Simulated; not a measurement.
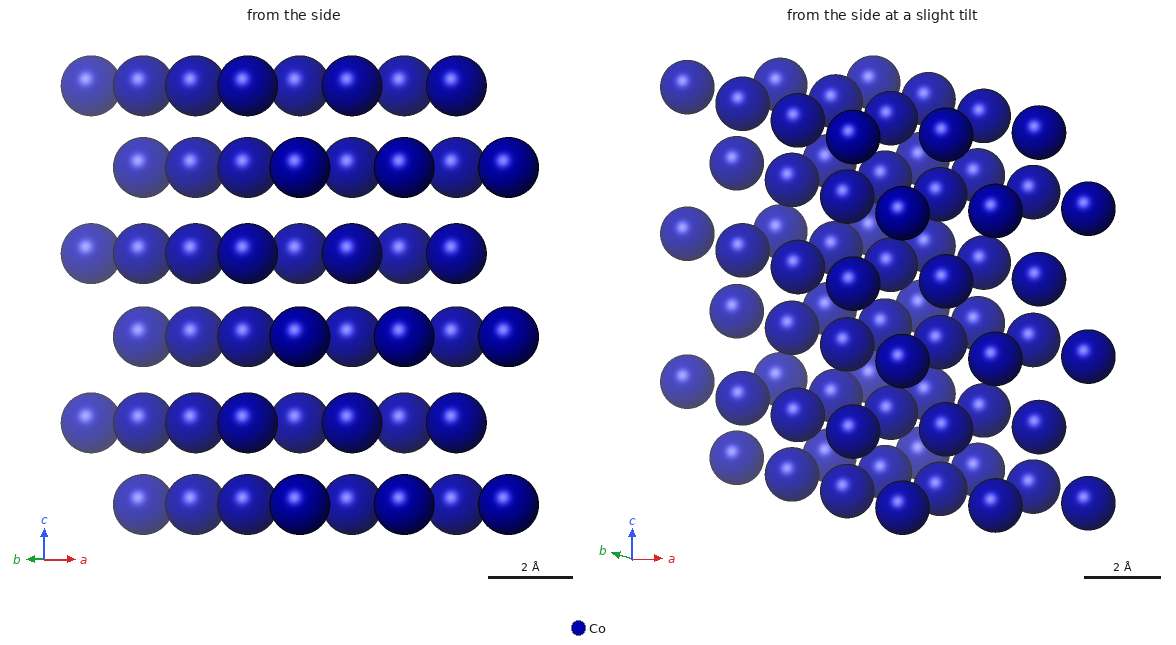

A spheres-only picture of a periodic slab, seen from the side and from the side at a slight tilt. The surface normal points up in side views; the vacuum is left out. 3×4 cells are drawn in the plane, with atoms at the edges repeated.

The cell holds 6 Co. The slab was cut from bulk Co (P6_3/mmc).

### Give the thickness from the bottom atom to the top atom.

About 10 Å from the lowest to the highest atom.

### What is the stacking of atomic planes, top to bottom?

Six planes: Co / Co / Co / Co / Co / Co.

### Which (hkl) is this?

(0 0 1).

Theory: DFT PBE, scalar-relativistic, plane waves, PAW. Numerical settings: a basis cut at 420 eV, k-grid 15×15×1, Gaussian smearing of 0.1 eV, collinear spins.

### What work functions does the calculation give?

4.95 eV on both faces.

Starting structure: a structure based on an entry of the Materials Project, from which, or from its relaxed cell, a slab was cut. The atoms were relaxed in a fixed cell with DFT PBE, scalar-relativistic, plane waves, PAW.

Time and hardware: the PBE relaxation behind this (6 atoms in its input) took 93 s (wall time) on 4 threads of Arm Neoverse V1, with a peak memory of 0.75 GiB. The host was shared, so the time is rough. The program was a development build.
